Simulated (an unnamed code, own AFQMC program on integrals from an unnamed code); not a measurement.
# ZrCH₃ (doublet): AFQMC on the coupled-cluster ladder at distance Zr1–C2 = 2.159 Å, def2-SVP, part 2 of 2

unnamed code, Gaussian basis, and an in-house AFQMC program on its integrals; all values are calculated; def2-SVP, frozen cores. The steps go on from the part before.

## 12. Free-projection AFQMC, CISD trial on ROHF

It reads the integrals that the CCSD(T) run on this determinant wrote.

Command:

```bash
> afqmc ham --method free --trial cisd --walkers 4000 --time-step 0.03 --max-blocks 4000 --target-error 0.0004 --factor-cut 1e-05 --seed 207 --times 0,0.21,0.42,0.81,1.2,1.8,2.4,3 --taylor-order 8
```

Standard output:

```text
orbitals 55  electrons 6 5  factors 472 of 634
reference energy -85.99936136 Eh
CCSD correlation -0.24074243 Eh in 23 cycles, weight of the determinant in the CISD state 0.8340
repeat  energy at the last time / Eh  error
    10  -86.249812  0.000217
    20  -86.249772  0.000159
    30  -86.249819  0.000137
time / (1/Eh)  energy / Eh  error  mean overlap
  0.00  -86.240203  0.000056  1.1994
  0.21  -86.244139  0.000048  1.1994
  0.42  -86.246121  0.000062  1.1991
  0.81  -86.247900  0.000063  1.2004
  1.20  -86.248699  0.000079  1.2008
  1.80  -86.249371  0.000100  1.2000
  2.40  -86.249666  0.000112  1.2014
  3.00  -86.249831  0.000133  1.2104
energy -86.249831 +/- 0.000133 Eh
```

Energy -2346.9775 ± 0.0036 eV. The run doesn't count as converged. Caveats: remainder of the start not in the error; start not forgotten.

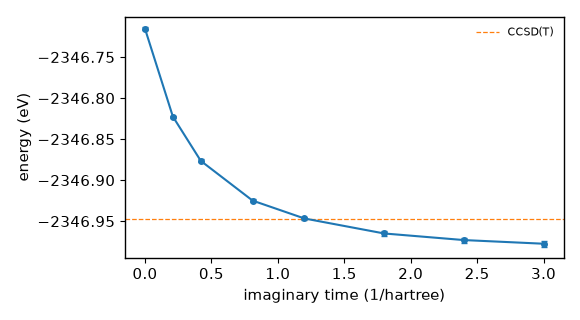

Energy against projection time, with error bars.

## 13. CCSD(T) on UHF

in.yaml

```yaml
crystal:
  periodic: [false, false, false]
  atoms:
    - {symbol: Zr, position_ang: [0.000000, 0.000213, 0.316076]}
    - {symbol: C, position_ang: [0.000000, 0.003183, -1.842652]}
    - {symbol: H, position_ang: [-0.000116, -1.051188, -2.157485]}
    - {symbol: H, position_ang: [0.893681, 0.496882, -2.245935]}
    - {symbol: H, position_ang: [-0.893571, 0.497079, -2.245935]}
basis:
  gaussian: {orbitals: def2-SVP}
magnetization: {spin_polarized: true, initial_magnetization: 1}
correlation: {method: ccsd_t, electrons: outside_noble_gas, hamiltonian_folder: ham}
```

Command:

```bash
> dft run in.yaml --threads 1 --pin off --events-out ev --progress --plain --max-ram 24576MiB --backend cuda --devices 0, --max-vram 18GiB
```

Standard output, shortened:

```text
Functional definition: HF
  name "HF"
  cite "Fock, Z. Phys. 61, 126 (1930) doi:10.1007/BF01340294"
  parent pbe
[...]
634 factors; integrals over basis functions are off by at most 1.1e-3 eV
[...]
mean field -2340.41075565 eV, -86.0085088828 hartree, gradient 2.3e-6 eV, S^2 1.313157; 32 other end points of the search recorded, 0 dependent functions left out
determinant -2340.41075565 eV, -86.0085088828 hartree, with singles and doubles -2346.69334786 eV, -86.2393898880 hartree
determinant -2340.41062162 eV, -86.0085039574 hartree, with singles and doubles -2346.69362164 eV, -86.2393999493 hartree
determinant -2340.40279874 eV, -86.0082164715 hartree, with singles and doubles -2346.71235560 eV, -86.2400884096 hartree
determinant -2340.40238834 eV, -86.0082013898 hartree, with singles and doubles -2346.71130740 eV, -86.2400498889 hartree
[...]
determinant -2340.40238834 eV, -86.0082013898 hartree, with singles and doubles -2346.74547605 eV, -86.2413055637 hartree
determinant -2340.04079415 eV, -85.9949130483 hartree, with singles and doubles -2346.65772709 eV, -86.2380808489 hartree
determinant -2339.71576640 eV, -85.9829684990 hartree, with singles and doubles -2346.31023852 eV, -86.2253108793 hartree
determinant -2339.70857732 eV, -85.9827043050 hartree, with singles and doubles -2346.28674219 eV, -86.2244474051 hartree
[...]
5 core orbitals not correlated: weight in the atoms' cores, before any rotation towards them, 0.996 or more for the frozen orbitals, at most 0.002 for the correlated occupied ones
reference -2340.40279874 eV, -86.0082164716 hartree; 6, 5 occupied and 49, 50 virtual orbitals, 634 factors
second order -5.39979699 eV of doubles, -0.00000000 eV of singles
cycle   1  -6.34352045 eV  change   -3.9e-6 eV  update   9.6e-6
perturbative correction -0.22918569 eV, -0.0084224189 hartree
Total energy: -2346.97550488 eV, -86.2497589672 hartree
```

It took 55 s on 1 × NVIDIA H100 80GB HBM3 with 1 thread of AMD EPYC 7R13 (Zen 3), shared host; peak host memory 1.6 GiB.

From the report: ⟨S²⟩ of the determinant 1.250 (pure doublet: 0.75); correlation -6.5727 eV; T1 0.077; largest double amplitude 0.11.

This run also writes the integrals to the folder ham.

## 14. CCSDT(Q) on UHF

Edit in.yaml of step 13 so:

```diff
@@ -11,2 +11,2 @@
 magnetization: {spin_polarized: true, initial_magnetization: 1}
-correlation: {method: ccsd_t, electrons: outside_noble_gas, hamiltonian_folder: ham}
+correlation: {method: ccsdt_q, electrons: outside_noble_gas}
```

The command is unchanged.

Standard output, shortened:

```text
Functional definition: HF
  name "HF"
  cite "Fock, Z. Phys. 61, 126 (1930) doi:10.1007/BF01340294"
  parent pbe
[...]
1138 factors; integrals over basis functions are off by at most 1.8e-7 eV
[...]
mean field -2340.41077020 eV, -86.0085094176 hartree, gradient 3.7e-8 eV, S^2 1.313160; 32 other end points of the search recorded, 0 dependent functions left out
determinant -2340.41077020 eV, -86.0085094176 hartree, with singles and doubles -2346.69336181 eV, -86.2393904008 hartree
determinant -2340.41063635 eV, -86.0085044985 hartree, with singles and doubles -2346.69363567 eV, -86.2394004650 hartree
determinant -2340.40281327 eV, -86.0082170056 hartree, with singles and doubles -2346.71237015 eV, -86.2400889443 hartree
determinant -2340.40240271 eV, -86.0082019177 hartree, with singles and doubles -2346.71132115 eV, -86.2400503942 hartree
[...]
determinant -2340.40240271 eV, -86.0082019177 hartree, with singles and doubles -2346.74548962 eV, -86.2413060622 hartree
determinant -2340.04080801 eV, -85.9949135577 hartree, with singles and doubles -2346.65774324 eV, -86.2380814422 hartree
determinant -2339.71577883 eV, -85.9829689556 hartree, with singles and doubles -2346.31025159 eV, -86.2253113598 hartree
determinant -2339.70859077 eV, -85.9827047992 hartree, with singles and doubles -2346.28675786 eV, -86.2244479810 hartree
5 core orbitals not correlated: weight in the atoms' cores, before any rotation towards them, 0.996 or more for the frozen orbitals, at most 0.002 for the correlated occupied ones
reference -2340.40281327 eV, -86.0082170057 hartree; 6, 5 occupied and 49, 50 virtual orbitals, 1138 factors
second order -5.39981224 eV of doubles, -0.00000000 eV of singles
cycle   1  -5.88192874 eV  change   -4.8e-1 eV  update   9.8e-2
[...]
cycle  13  -6.61384205 eV  change    2.4e-7 eV  update   1.3e-6
perturbative correction -0.01593143 eV, -0.0005854694 hartree
Total energy: -2347.03258675 eV, -86.2518566874 hartree
```

Run time: 24 s. Hardware: 1 × NVIDIA H100 80GB HBM3 with 1 thread of AMD EPYC 7R13 (Zen 3), shared host; peak host memory 1.6 GiB.

From the report: ⟨S²⟩ of the determinant 1.250 (pure doublet: 0.75); correlation -6.6298 eV; T1 0.086; largest double amplitude 0.12.

## 15. Phaseless AFQMC, CISD trial on UHF

It reads the integrals that the CCSD(T) run on this determinant wrote.

Command:

```bash
> afqmc ham --method phaseless --trial cisd --walkers 4000 --populations 20 --least-time 60 --time-step 0.005 --steps-per-block 50 --equilibration-blocks 40 --max-blocks 4000 --target-error 0.0002 --factor-cut 1e-05 --start spin_pure --seed 4837 --release-times 0.24,0.5,1,1.5 --release-step 0.02 --release-every 3 --taylor-order 6
```

Standard output:

```text
orbitals 55  electrons 6 5  factors 472 of 634
reference energy -86.00821647 Eh
CCSD correlation -0.23311966 Eh in 31 cycles, weight of the determinant in the CISD state 0.7436
energy of the start -86.205239 Eh
 block  time / (1/Eh)  mean weight  energy / Eh
     1     0.250  1.0002  -86.221240
     2     0.500  1.0000  -86.231352
     3     0.750  1.0000  -86.237124
     4     1.000  0.9998  -86.240708
     5     1.250  1.0000  -86.243821
     6     1.500  1.0002  -86.245513
     7     1.750  0.9998  -86.245964
     8     2.000  1.0000  -86.246792
     9     2.250  0.9998  -86.246863
    10     2.500  0.9999  -86.247741
    11     2.750  0.9998  -86.247929
    13     3.250  1.0003  -86.249415
    15     3.750  1.0000  -86.250159
    17     4.250  1.0003  -86.248408
    19     4.750  0.9999  -86.249161
    21     5.250  0.9996  -86.248431
    23     5.750  0.9999  -86.249581
    25     6.250  1.0002  -86.250389
    27     6.750  1.0000  -86.250283
    29     7.250  0.9997  -86.251149
    31     7.750  1.0002  -86.249873
    33     8.250  1.0000  -86.251097
    35     8.750  0.9999  -86.251151
    37     9.250  1.0001  -86.249175
    39     9.750  0.9994  -86.249685
    41    10.250  1.0001  -86.250069
    43    10.750  1.0002  -86.250137
    45    11.250  1.0000  -86.249610
    47    11.750  0.9998  -86.249632
    49    12.250  1.0003  -86.250491
    51    12.750  1.0000  -86.250996
    53    13.250  1.0000  -86.251171
    55    13.750  0.9999  -86.250030
    57    14.250  0.9997  -86.249108
    59    14.750  1.0000  -86.250095
    61    15.250  0.9999  -86.250767
    63    15.750  1.0004  -86.250872
    65    16.250  1.0002  -86.250836
    67    16.750  1.0002  -86.249834
    69    17.250  1.0000  -86.249996
    71    17.750  1.0000  -86.250803
    73    18.250  1.0001  -86.249241
    75    18.750  0.9998  -86.249943
    77    19.250  1.0004  -86.251271
    79    19.750  1.0001  -86.251461
    81    20.250  0.9996  -86.250790
    83    20.750  0.9995  -86.251275
    85    21.250  1.0001  -86.250532
    87    21.750  0.9996  -86.250653
    89    22.250  0.9999  -86.249777
error from the spread of 20 populations
released: time / (1/Eh)  energy / Eh  error  mean overlap
  0.24  -86.251149  0.000196  0.9978
  0.50  -86.251215  0.000207  0.9968
  1.00  -86.251436  0.000252  0.9940
  1.50  -86.251334  0.000263  0.9929
energy -86.250435 +/- 0.000192 Eh
```

Energy -2346.9939 ± 0.0052 eV. Caveats: constraint bias not in the error.

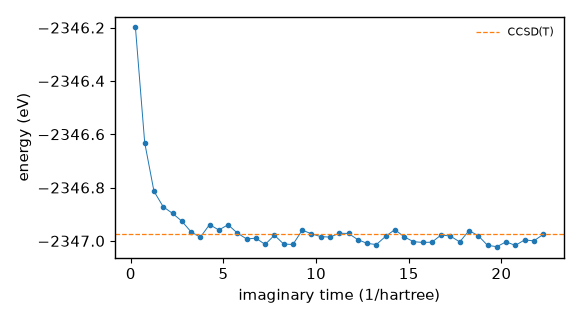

Block energies along the walk.

## 16. Phaseless AFQMC, single-determinant trial on UHF

It reads the integrals that the CCSD(T) run on this determinant wrote.

Command:

```bash
> afqmc ham --method phaseless --trial hf --walkers 4000 --populations 20 --least-time 40 --time-step 0.005 --steps-per-block 20 --equilibration-blocks 160 --max-blocks 4000 --target-error 0.001 --factor-cut 1e-05 --start spin_pure --seed 3155 --taylor-order 6
```

Standard output:

```text
orbitals 55  electrons 6 5  factors 472 of 634
reference energy -86.00821647 Eh
CCSD correlation -0.23311966 Eh in 31 cycles, weight of the determinant in the CISD state 0.7436
energy of the start -86.010727 Eh
 block  time / (1/Eh)  mean weight  energy / Eh
     1     0.100  1.0011  -86.062034
     2     0.200  1.0014  -86.098526
     3     0.300  1.0014  -86.126150
     4     0.400  1.0013  -86.147093
     5     0.500  1.0011  -86.163683
     6     0.600  1.0009  -86.177687
     7     0.700  1.0007  -86.186953
     8     0.800  1.0006  -86.193019
     9     0.900  1.0003  -86.202556
    10     1.000  1.0003  -86.209739
    15     1.500  1.0001  -86.225975
    22     2.200  0.9999  -86.239484
    29     2.900  1.0003  -86.242521
    36     3.600  0.9997  -86.241745
    43     4.300  1.0000  -86.245440
    50     5.000  1.0004  -86.251135
    57     5.700  1.0004  -86.249357
    64     6.400  1.0006  -86.254051
    71     7.100  0.9999  -86.248284
    78     7.800  0.9996  -86.250669
    85     8.500  0.9999  -86.253767
    92     9.200  0.9998  -86.252447
    99     9.900  1.0001  -86.249251
   106    10.600  0.9999  -86.249655
   113    11.300  1.0003  -86.253520
   120    12.000  0.9998  -86.242929
   127    12.700  0.9998  -86.249793
   134    13.400  1.0006  -86.251736
   141    14.100  0.9997  -86.246619
   148    14.800  1.0000  -86.247668
   155    15.500  1.0003  -86.250257
   162    16.200  0.9998  -86.249371
   169    16.900  0.9998  -86.253308
   176    17.600  0.9998  -86.253751
   183    18.300  1.0000  -86.252274
   190    19.000  1.0001  -86.253876
   197    19.700  0.9996  -86.248059
   204    20.400  0.9999  -86.255148
   211    21.100  1.0003  -86.245764
   218    21.800  1.0005  -86.253690
   225    22.500  1.0000  -86.248736
   232    23.200  1.0003  -86.248350
   239    23.900  1.0000  -86.251444
   246    24.600  1.0001  -86.246827
   253    25.300  1.0002  -86.250657
   260    26.000  0.9999  -86.246453
   267    26.700  0.9996  -86.245305
   274    27.400  1.0007  -86.246055
   281    28.100  0.9998  -86.242651
   288    28.800  0.9997  -86.244655
error from the spread of 20 populations
energy -86.249981 +/- 0.000971 Eh
```

Energy -2346.9815 ± 0.0264 eV. Caveats: constraint bias not in the error.

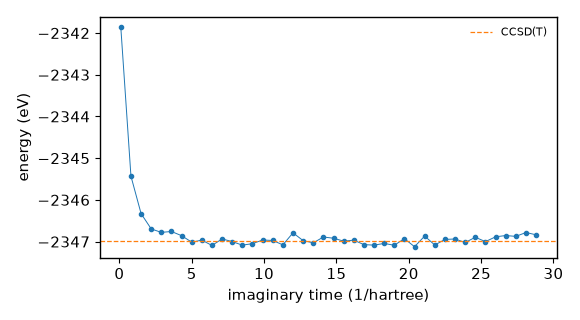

Block energies along the walk.

## 17. AFQMC on the ladder

On the ROHF determinant, counted from CCSDT(Q) (a yardstick, not exact):

```csv
level,energy (eV),from CCSDT(Q) (kJ/mol),statistical error (kJ/mol)
HF,-2340.1618,+660.0,
MP2,-2345.8769,+108.6,
CCSD,-2346.7128,+27.9,
CCSD(T),-2346.9471,+5.3,
CCSDT(Q),-2347.0023,0.0,
"Phaseless AFQMC, CISD trial, step 0.005, 4000 walkers",-2346.9750,+2.6,0.4
"Phaseless AFQMC, single-determinant trial, step 0.005, 4000 walkers",-2346.9365,+6.3,2.5
```

On the UHF determinant, counted from CCSDT(Q) (a yardstick, not exact):

```csv
level,energy (eV),from CCSDT(Q) (kJ/mol),statistical error (kJ/mol)
HF,-2340.4028,+639.7,
MP2,-2345.8026,+118.7,
CCSD,-2346.7463,+27.6,
CCSD(T),-2346.9755,+5.5,
CCSDT(Q),-2347.0326,0.0,
"Phaseless AFQMC, CISD trial, step 0.005, 4000 walkers",-2346.9939,+3.7,0.5
"Phaseless AFQMC, single-determinant trial, step 0.005, 4000 walkers",-2346.9815,+4.9,2.5
```

The functionals' totals stand on their own zeros and serve differences with other points: PBE -2360.281 eV; r2SCAN -2361.509 eV; PBE0 -2359.908 eV; B3LYP -2362.254 eV; wB97M-V -2358.473 eV; B2PLYP -2355.795 eV.

## 18. What came out

This closing draws on all 2 parts.

```
                                                       quantity              value
                                  CCSD(T) on ROHF from CCSDT(Q)        +5.3 kJ/mol
              Phaseless AFQMC, CISD trial on ROHF from CCSDT(Q)  +2.6 ± 0.4 kJ/mol
Phaseless AFQMC, single-determinant trial on ROHF from CCSDT(Q)  +6.3 ± 2.5 kJ/mol
                                   CCSD(T) on UHF from CCSDT(Q)        +5.5 kJ/mol
               Phaseless AFQMC, CISD trial on UHF from CCSDT(Q)  +3.7 ± 0.5 kJ/mol
 Phaseless AFQMC, single-determinant trial on UHF from CCSDT(Q)  +4.9 ± 2.5 kJ/mol
```

What this shows: On ROHF the phaseless walk with the CISD trial lies +2.6 kJ/mol from CCSDT(Q), 6 times its error bar. On UHF the phaseless walk with the CISD trial lies +3.7 kJ/mol from CCSDT(Q), 7 times its error bar. Error bars are statistical and leave out the constraint, the time step and what remains of the start. Zr carries a core potential, and spin-orbit coupling is left out.
